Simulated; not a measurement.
# CO on a two-dimensional sheet of MnBr₂: a probe moved over the surface at fixed height, part 3 of 4

Aim: map the energy of CO on a two-dimensional sheet of MnBr₂ (3 atoms of substrate and one adsorbate in a 1 × 1 cell) over two coordinates, and find its wells, ridges and stiffness.

DFT PBE+D3(BJ), scalar-relativistic, plane waves, PAW. The steps go on from the part before.

## Step 7: Grid point (0/6, 3/6) of the map's two axes

The COD entry's cell or inner coordinates are ideal or old and differ from later refinements, so a difference from it is no clean test against experiment.

input.yaml

```yaml
crystal:
  lattice:
    - [3.8217863377, 0.0, 0.0]
    - [-1.9108931689, 3.3097640563, 0.0]
    - [0.0, 0.0, 21.9000832902]
  atoms:
    - { symbol: Br, position: [0.6666666667, 0.3333333333, 0.1826477072], spin: 0.12 }
    - { symbol: Mn, position: [0.0, 0.0, 0.2522840471], spin: 4.86 }
    - { symbol: Br, position: [0.3333333333, 0.6666666667, 0.3219203871], spin: 0.12 }
    - { symbol: O, position: [0.3333333333, 1.1666666667, 0.4908695162] }
    - { symbol: C, position: [0.3333333333, 1.1666666667, 0.5433807321] }
basis:
  ecutwfc: 420
kpoints:
  mp_grid: { grid: [9, 9, 1] }
hamiltonian:
  xc: pbe
  dispersion: d3bj
scf:
  occupations: { method: gaussian, width: 0.05 }
output:
  forces: true
  eigenvalues: true
  populations: true
  write_density: true
  write_potential: true
  elf: true
  volumetric_format: npy
magnetization:
  spin_polarized: true
efield:
  axis: 3
  dipole_correction: true
  ramp_width: 0.04
```

On the command line:

```
$ dft run input.yaml --threads 1 --pin off --max-ram 3072MiB --backend cpu --events-out ev --progress --plain --runs-dir out
```

What it wrote:

```text
[... 43 lines left out ...]
SCF 1 converged in 9 iterations: F = -10284.914764 eV  dr2 = 2.59e-8
WARN: The output density's exchange-correlation potential varies sharply where the density is thin. Do not read a vacuum level from v_tot or v_xc, or from such a field of the output density. On a cell that repeats whose density bears no net charge and no dipole along the vacuum's axis use v_es (v_loc + v_h of the components); under efield.dipole_correction with no amplitude use v_es + v_field, which holds any external_charges[].barrier, or the levels of the report's work_function block, which leave it out; under a non-zero efield.amplitude the vacuum is tilted and has no level; on a cell that repeats and bears such a dipole with no correction it is tilted too, and efield.dipole_correction with no amplitude gives each side of its ramp a level where efield: is served; in a cell that repeats whose density bears a net charge (total_charge, or a fill off its count) it is curved and has none; of a slab under crystal.periodic whose density bears no net charge use v_es, which has a level on each side, short of where the two are joined; of another it falls or rises all the way out and has none; of a slab beside external_charges read slab_vacuum_level instead, which it has where they leave it neutral. The grid or the basis barely resolves most such structure, and the values can differ between equally converged runs; as a rule a tighter scf.convergence.dr2_threshold does not remove it. Where the density itself ripples (under the LDA too) a higher basis.ecutwfc lessens it. The files hold the spikes' plane waves up to the density's cutoff. Files: v_tot_of_output_density and the like, and their columns of v_z.tsv (output.write_potential); v_xc_of_output_density and the like, and their columns of v_comp_z.tsv (output.write_potential_components). Measured: with its Gaussian average of σ = 0.25 Å subtracted twice, the exchange-correlation potential is over 0.1 eV at 103 of the grid points where the equally averaged density (valence and model cores) is under 1e-3 e/Å³, and 0.182 eV at the most among them, at an averaged density of 8.6e-4 e/Å³. The input density's (outcome.potential() and, of a run that writes arrays, v_tot and v_xc) is over 0.1 eV, so measured, at 84 points of its own thin density, 0.182 eV at the most. See output.write_potential in the manual, Limitations
SCF converged after 9 iterations
Magnetization: 5.0000 μB (22.0000 up, 17.0000 down)
Absolute magnetization: 5.0002 μB (∫|ρ↑−ρ↓|, with the PAW one-centre terms)
Spin contamination: 0.0076 ħ² per cell (⟨S²⟩ above its minimum at these occupations)
Per-site moments (μB) at R_I (Å): [(0.11123129831021629, 1.1064258609515982), (4.41449268070765, 1.1064258609515982), (0.111308421901631, 1.106425861465231), (8.619548981616355e-5, 0.4743750007753661), (3.4548190005359443e-5, 0.4743750007753661)]
Free energy (F): -10284.914764 eV
Harris-Foulkes:  -10284.914764 eV  (|F-HF|=9.82e-9)
Internal energy: -10284.914764 eV  (E = F + TS)
E sigma→0 (E₀):  -10284.914764 eV
Fermi energy:    -1.317688 eV
Dipole field:    D = -0.016545 V/Å  (p = -0.025329 e·Å, saw-weighted, corrected)
Work function:   Φ+ = 5.5167 eV   Φ− = 5.1544 eV
Levels:          The Fermi level and band energies are counted from a zero that moves with the ramp; work functions are not
--- Per-component energies (eV) ---
  E_band       = -720.838335
  E_kinetic    = 817.066829
  E_local      = -18378.399653  (includes V_loc(G=0)·N_el)
  E_nonlocal   = 472.518078
  E_hartree    = 8619.405332
  E_xc         = -755.850779
  E_vxc        = -494.379445  (∫ρ·V_xc dr)
  E_paw        = -6058.143222  (= ΣΔE_a)
  E_vpaw       = -375.833807  (= ΣTr[D̂ρ^β])
  E_aug_tail   = 0.002421  (compensation charges beyond the density's cutoff)
  E_efield     = 0.000210  (sawtooth field / dipole correction)
  E_vefield    = -0.623734  (∫n·V_field dr)
  E_ewald      = 4999.240234
  E_disp       = -0.754214  (pairwise vdW)
  E_smearing   = -0.000000  (= −TS)
  E_closure    = -0.000000  (closes the sum)
  Σ components = -10284.914764   (vs F -10284.914764, Δ=0.00e0)
--- Forces (eV/Å), atoms counted from 1 ---
  atom   1  Br     0.00010909     0.00006298     0.00235795
  atom   2  Mn     0.00036571     0.00021115     0.00803036
  atom   3  Br    -0.00041638    -0.00024040     0.02469607
  atom   4  O     -0.00007423    -0.00004285     1.53685681
  atom   5  C      0.00001608     0.00000928    -1.57195861
  max |Σ_I F_I| component: 1.74e-5 eV/Å
--- Band table (eV; the first three rows and the last of 50) ---
  k-point 0 ↑: bands = ["-83.1573", "-51.9130", "-51.9126", "-51.9126", "-25.5085", "-17.2223", "-16.7079", "-10.6594", "-7.9151", "-7.9150", "-6.8328", "-5.8910", "-5.6784", "-5.6782", "-4.3409", "-4.3408", "-4.1369", "-3.9904", "-3.5693", "-3.5688", "-2.0552", "-2.0548", "1.2222", "1.9973", "1.9977", "2.5545", "3.5311", "3.8394"]
  k-point 1 ↑: bands = ["-83.1572", "-51.9131", "-51.9129", "-51.9127", "-25.5049", "-17.1630", "-16.6822", "-10.6481", "-7.9802", "-7.9271", "-6.7464", "-5.8386", "-5.8036", "-5.6539", "-4.6161", "-4.4584", "-4.1758", "-4.0284", "-3.5636", "-3.5409", "-2.3702", "-2.1116", "1.6547", "1.8186", "1.9677", "3.0757", "3.6976", "3.9560"]
  k-point 2 ↑: bands = ["-83.1572", "-51.9141", "-51.9130", "-51.9128", "-25.4957", "-17.0044", "-16.6184", "-10.6194", "-8.1307", "-7.9574", "-6.5681", "-6.0833", "-5.6664", "-5.6038", "-5.3787", "-4.6515", "-4.2524", "-4.0730", "-3.6254", "-3.6007", "-2.6888", "-2.1923", "1.3910", "1.8936", "2.4234", "3.3701", "4.1087", "4.4174"]
  k-point 24 ↓: bands = ["-78.3169", "-47.1705", "-47.1671", "-47.1584", "-25.4763", "-16.4637", "-16.3961", "-10.5590", "-8.3708", "-8.0527", "-6.6148", "-6.0353", "-5.3498", "-4.8058", "-4.6359", "-4.5303", "-4.4326", "-0.4258", "0.2146", "0.2657", "0.7273", "0.7802", "0.9606", "1.6353", "3.2408", "4.0632", "5.5394", "5.8255"]
--- Löwdin populations: 5 sites ---
  site symbol       q [e]    m [muB]
     0     Br      7.4390     0.1716
     1     Mn     13.9621     4.6278
     2     Br      7.4386     0.1715
     3      O      6.0885     0.0000
     4      C      3.7583     0.0002
  spilling = 0.008037 (of n_electrons = 39.000000)
```

Run time: 46 s. Hardware: 1 thread of Arm Neoverse V2, shared host; peak memory 0.64 GiB.

This gives gap on the mesh 1.48 eV; ionisation potential 6.25 eV (top face), 5.89 eV (bottom face); electron affinity 4.78 eV (top face), 4.42 eV (bottom face); dipole along +c -0.025 e·Å per cell.

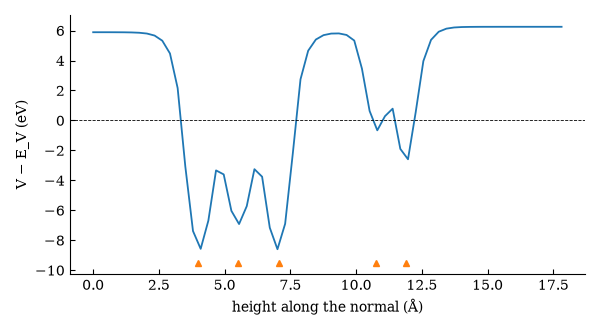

Plane-averaged electrostatic potential energy of an electron across the slab, counted from the valence-band top; triangles mark the atomic planes. The flat parts are the vacuum levels.

Per atom:

| atom | moment in the atom's sphere (μB) | Löwdin electrons |
| --- | --- | --- |
| Br1 | 0.11 | 7.44 |
| Mn2 | 4.41 | 13.96 |
| Br3 | 0.11 | 7.44 |
| O4 | 0.00 | 6.09 |
| C5 | 0.00 | 3.76 |

The Löwdin counts miss 0.31 of the 39 electrons, which the atomic orbitals do not span, so they are no charges.

Axes a, b and c in the maps are those of this run's conventional cell (a, b, c = 6.620, 3.822, 21.900 Å).

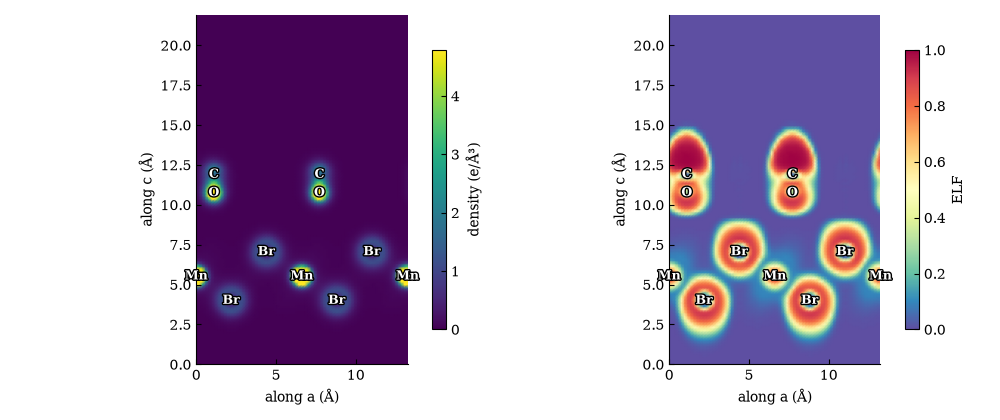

Density (left) and ELF (right) in a lattice plane of the grid's cell (edges 6.62 and 21.90 Å, at 0.000 of the third edge), which holds Br and Mn and O and C. Only atoms in the plane are labelled; the density scale stops at 4.79 e/Å³. Both are smooth fields of the valence electrons: close to the nuclei they are not physical.

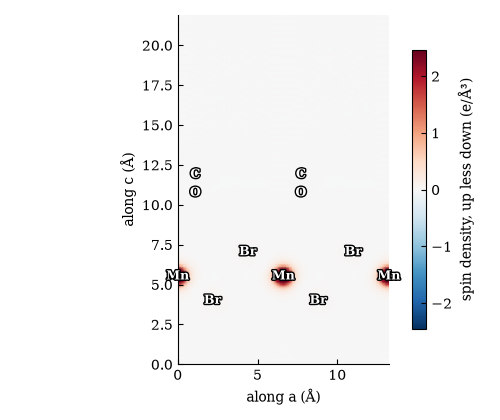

Spin density in a lattice plane of the grid's cell (edges 6.62 and 21.90 Å, at 0.000 of the third edge), which holds Br and Mn and O and C.

Outside the cores ELF peaks at 0.99 beside C, off the lines to its neighbours, 1.0 Å from C; 0.92 beside Br, off the lines to its neighbours, 0.8 Å from Br; 0.91 beside O, off the lines to its neighbours, 0.6 Å from O.

## Step 8: Grid point (2/6, 1/6) of the map's two axes

input.yaml: that of step 7 with these lines changed.

```diff
@@ -9,4 +9,4 @@
     - { symbol: Br, position: [0.3333333333, 0.6666666667, 0.3219203871], spin: 0.12 }
-    - { symbol: O, position: [0.3333333333, 1.1666666667, 0.4908695162] }
-    - { symbol: C, position: [0.3333333333, 1.1666666667, 0.5433807321] }
+    - { symbol: O, position: [0.6666666667, 0.8333333333, 0.4908695162] }
+    - { symbol: C, position: [0.6666666667, 0.8333333333, 0.5433807321] }
 basis:
@@ -24,6 +24,2 @@
   populations: true
-  write_density: true
-  write_potential: true
-  elf: true
-  volumetric_format: npy
 magnetization:
```

On the command line:

```
$ dft run input.yaml --threads 1 --pin off --max-ram 3072MiB --backend cpu --events-out ev --progress --plain --runs-dir out
```

What it wrote (excerpt; [...] marks lines left out):

```text
[...]
SCF converged after 9 iterations
Magnetization: 5.0000 μB (22.0000 up, 17.0000 down)
Absolute magnetization: 5.0002 μB (∫|ρ↑−ρ↓|, with the PAW one-centre terms)
Spin contamination: 0.0076 ħ² per cell (⟨S²⟩ above its minimum at these occupations)
[...]
  atom   4  O      0.00453441     0.00261794     1.54418351
  atom   5  C     -0.00101589    -0.00058652    -1.57064836
[...]
--- Band table (eV; the first three rows and the last of 50) ---
[...]
--- Löwdin populations: 5 sites ---
  site symbol       q [e]    m [muB]
     0     Br      7.4390     0.1716
     1     Mn     13.9622     4.6278
     2     Br      7.4385     0.1714
     3      O      6.0885     0.0000
     4      C      3.7584     0.0001
  spilling = 0.008037 (of n_electrons = 39.000000)
```

Run time: 42 s. Hardware: 1 thread of Arm Neoverse V2, shared host; peak memory 0.64 GiB.

Read from this run: gap on the mesh 1.48 eV; ionisation potential 6.24 eV (top face), 5.89 eV (bottom face); electron affinity 4.76 eV (top face), 4.42 eV (bottom face); dipole along +c -0.024 e·Å per cell.

## Step 9: The run at (1/6, 4/6) of the map's two axes

input.yaml: that of step 8 with these lines changed.

```diff
@@ -9,4 +9,4 @@
     - { symbol: Br, position: [0.3333333333, 0.6666666667, 0.3219203871], spin: 0.12 }
-    - { symbol: O, position: [0.6666666667, 0.8333333333, 0.4908695162] }
-    - { symbol: C, position: [0.6666666667, 0.8333333333, 0.5433807321] }
+    - { symbol: O, position: [0.5, 1.3333333333, 0.4908695162] }
+    - { symbol: C, position: [0.5, 1.3333333333, 0.5433807321] }
 basis:
```

On the command line:

```
$ dft run input.yaml --threads 1 --pin off --max-ram 3072MiB --backend cpu --events-out ev --progress --plain --runs-dir out
```

What it wrote:

```text
[... 43 lines left out ...]
SCF 1 converged in 9 iterations: F = -10284.914682 eV  dr2 = 2.68e-8
SCF converged after 9 iterations
Magnetization: 5.0000 μB (22.0000 up, 17.0000 down)
Absolute magnetization: 5.0002 μB (∫|ρ↑−ρ↓|, with the PAW one-centre terms)
Spin contamination: 0.0076 ħ² per cell (⟨S²⟩ above its minimum at these occupations)
Per-site moments (μB) at R_I (Å): [(0.1112262710753913, 1.1064258608965754), (4.414492276705224, 1.1064258608965754), (0.11131702812014732, 1.1064258614102083), (8.845543902983642e-5, 0.4743750007753661), (3.532024390372649e-5, 0.4743750007753661)]
Free energy (F): -10284.914682 eV
Harris-Foulkes:  -10284.914682 eV  (|F-HF|=1.06e-8)
Internal energy: -10284.914682 eV  (E = F + TS)
E sigma→0 (E₀):  -10284.914682 eV
Fermi energy:    -1.317740 eV
Dipole field:    D = -0.016563 V/Å  (p = -0.025357 e·Å, saw-weighted, corrected)
Work function:   Φ+ = 5.5170 eV   Φ− = 5.1542 eV
Levels:          The Fermi level and band energies are counted from a zero that moves with the ramp; work functions are not
--- Per-component energies (eV) ---
  E_band       = -720.839227
  E_kinetic    = 817.066855
  E_local      = -18378.296976  (includes V_loc(G=0)·N_el)
  E_nonlocal   = 472.518063
  E_hartree    = 8619.354042
  E_xc         = -755.850772
  E_vxc        = -494.379463  (∫ρ·V_xc dr)
  E_paw        = -6058.143216  (= ΣΔE_a)
  E_vpaw       = -375.833789  (= ΣTr[D̂ρ^β])
  E_aug_tail   = 0.002426  (compensation charges beyond the density's cutoff)
  E_efield     = 0.000210  (sawtooth field / dipole correction)
  E_vefield    = -0.624423  (∫n·V_field dr)
  E_ewald      = 4999.188878
  E_disp       = -0.754194  (pairwise vdW)
  E_smearing   = -0.000000  (= −TS)
  E_closure    = -0.000000  (closes the sum)
  Σ components = -10284.914682   (vs F -10284.914682, Δ=0.00e0)
--- Forces (eV/Å), atoms counted from 1 ---
  atom   1  Br    -0.00001927     0.00007777     0.00237921
  atom   2  Mn     0.00050723    -0.00008728     0.00785157
  atom   3  Br    -0.00195822     0.00100095     0.02467762
  atom   4  O      0.00189749    -0.00127157     1.53695359
  atom   5  C     -0.00042672     0.00027993    -1.57188165
  max |Σ_I F_I| component: 1.97e-5 eV/Å
--- Band table (eV; the first three rows and the last of 82) ---
  k-point 0 ↑: bands = ["-83.1573", "-51.9131", "-51.9127", "-51.9126", "-25.5084", "-17.2224", "-16.7079", "-10.6592", "-7.9149", "-7.9149", "-6.8329", "-5.8909", "-5.6784", "-5.6783", "-4.3409", "-4.3409", "-4.1369", "-3.9904", "-3.5693", "-3.5689", "-2.0552", "-2.0549", "1.2219", "1.9974", "1.9977", "2.5544", "3.5311", "3.8399"]
  k-point 1 ↑: bands = ["-83.1573", "-51.9131", "-51.9130", "-51.9128", "-25.5048", "-17.1631", "-16.6823", "-10.6480", "-7.9800", "-7.9270", "-6.7465", "-5.8380", "-5.8043", "-5.6540", "-4.6162", "-4.4584", "-4.1758", "-4.0283", "-3.5638", "-3.5409", "-2.3703", "-2.1116", "1.6555", "1.8179", "1.9677", "3.0757", "3.6974", "3.9557"]
  k-point 2 ↑: bands = ["-83.1573", "-51.9142", "-51.9131", "-51.9128", "-25.4956", "-17.0044", "-16.6185", "-10.6193", "-8.1305", "-7.9573", "-6.5682", "-6.0834", "-5.6661", "-5.6038", "-5.3793", "-4.6515", "-4.2524", "-4.0727", "-3.6255", "-3.6007", "-2.6891", "-2.1923", "1.3914", "1.8937", "2.4239", "3.3713", "4.1063", "4.4087"]
  k-point 40 ↓: bands = ["-78.3170", "-47.1700", "-47.1670", "-47.1586", "-25.4796", "-16.5565", "-16.3947", "-10.5696", "-8.3294", "-8.0369", "-6.4231", "-5.9325", "-5.4061", "-4.9249", "-4.6661", "-4.4405", "-4.2268", "-0.3861", "0.1620", "0.2735", "0.7131", "0.8349", "0.8985", "1.6750", "3.4310", "4.1265", "5.1680", "5.5143"]
--- Löwdin populations: 5 sites ---
  site symbol       q [e]    m [muB]
     0     Br      7.4390     0.1716
     1     Mn     13.9622     4.6278
     2     Br      7.4386     0.1715
     3      O      6.0885     0.0000
     4      C      3.7583     0.0002
  spilling = 0.008037 (of n_electrons = 39.000000)
```

It took 63 s on 1 thread of Arm Neoverse V2, shared host; peak memory 0.78 GiB.

Read from this run: gap on the mesh 1.48 eV; ionisation potential 6.25 eV (top face), 5.89 eV (bottom face); electron affinity 4.78 eV (top face), 4.42 eV (bottom face); dipole along +c -0.025 e·Å per cell.

[end of part 3 of 4]
